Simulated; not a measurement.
Sn3F6: single-point calculation

- system: Sn3F6 (cyclo-(SnF2)3)
- method: RKS B3LYP5/def2-TZVP

The geometry comes from this level: PBE-D4/def2-SVP.

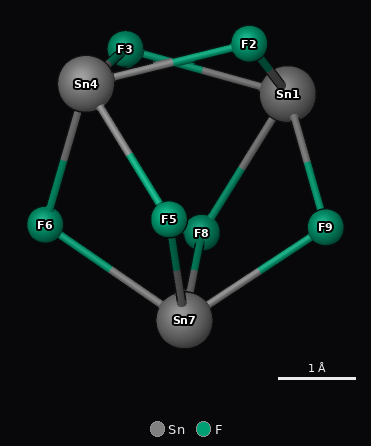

The input geometry (ball-and-stick view, seen at a tilt; atoms are numbered from 1 in the order of the input). Sticks mark near contacts. Bond lengths as drawn: F–Sn 2.20 Å.

## The input
```yaml
crystal:
  periodic: [false, false, false]
  atoms:
    - {symbol: Sn, position_ang: [-0.508703, -0.565110, -1.862773]}
    - {symbol: F, position_ang: [1.038803, 0.937584, -1.411468]}
    - {symbol: F, position_ang: [-1.338097, 1.204135, -0.843944]}
    - {symbol: Sn, position_ang: [0.315758, 1.944168, 0.410545]}
    - {symbol: F, position_ang: [1.583330, 0.305958, 1.162962]}
    - {symbol: F, position_ang: [-0.793759, 0.571680, 1.730096]}
    - {symbol: Sn, position_ang: [0.192943, -1.379050, 1.452234]}
    - {symbol: F, position_ang: [-1.433593, -1.376790, -0.034848]}
    - {symbol: F, position_ang: [0.943297, -1.642586, -0.602805]}
basis:
  gaussian: {orbitals: def2-TZVP}
hamiltonian: {xc: {name: B3LYP5}}
```

Run on 4 threads of Arm Neoverse V1, 23 GiB of memory available, shared host.

Launch command:
```bash
dft run in.yaml --threads 4 --pin off --events-out ev --progress --plain --max-ram 4787MiB
```

## Output
```
Functional definition: B3LYP5
  name "B3LYP5"
  cite "Stephens, Devlin, Chabalowski & Frisch, J. Phys. Chem. 98, 11623 (1994) doi:10.1021/j100096a001"
  cite "Becke, Phys. Rev. A 38, 3098 (1988) doi:10.1103/PhysRevA.38.3098"
  cite "Lee, Yang & Parr, Phys. Rev. B 37, 785 (1988) doi:10.1103/PhysRevB.37.785"
  cite "Vosko, Wilk & Nusair, Can. J. Phys. 58, 1200 (1980) doi:10.1139/p80-159"
  parameter a0 = 0.2
  parameter ax = 0.72
  parameter ac = 0.81
  exchange = (1 - a0 - ax)*slater_x + ax*b88_x + a0*exact_x
  correlation = (1 - ac)*vwn5_c + ac*lyp_c
2232 factors; their error is unknown
mean field evaluation 1: about -33792.7451 eV, gradient 9.7e1 eV
mean field evaluation 2: about -33739.2034 eV, gradient 2.1e2 eV
mean field evaluation 4: about -33806.6748 eV, gradient 3.9e0 eV
mean field evaluation 8: about -33806.7049 eV, gradient 2.8e-2 eV
mean field evaluation 16: about -33806.9466 eV, gradient 1.8e-4 eV
mean field -33806.94662297 eV, -1242.3823732226 hartree, gradient 3.5e-5 eV, S^2 0.000000; 0 other end points of the search recorded, 0 dependent functions left out
reference -33806.94691414 eV, -1242.3823839232 hartree; 60, 60 occupied and 276, 276 virtual orbitals, 2232 factors
Total energy: -33806.94691414 eV, -1242.3823839232 hartree
```

## Key numbers

```tsv
quantity	value
outcome	converged
total energy	−33806.9469 eV
SCF solution under orbital rotations	stable
wall time	12 s (CPU time 44 s)
peak memory	1.1 GiB
```
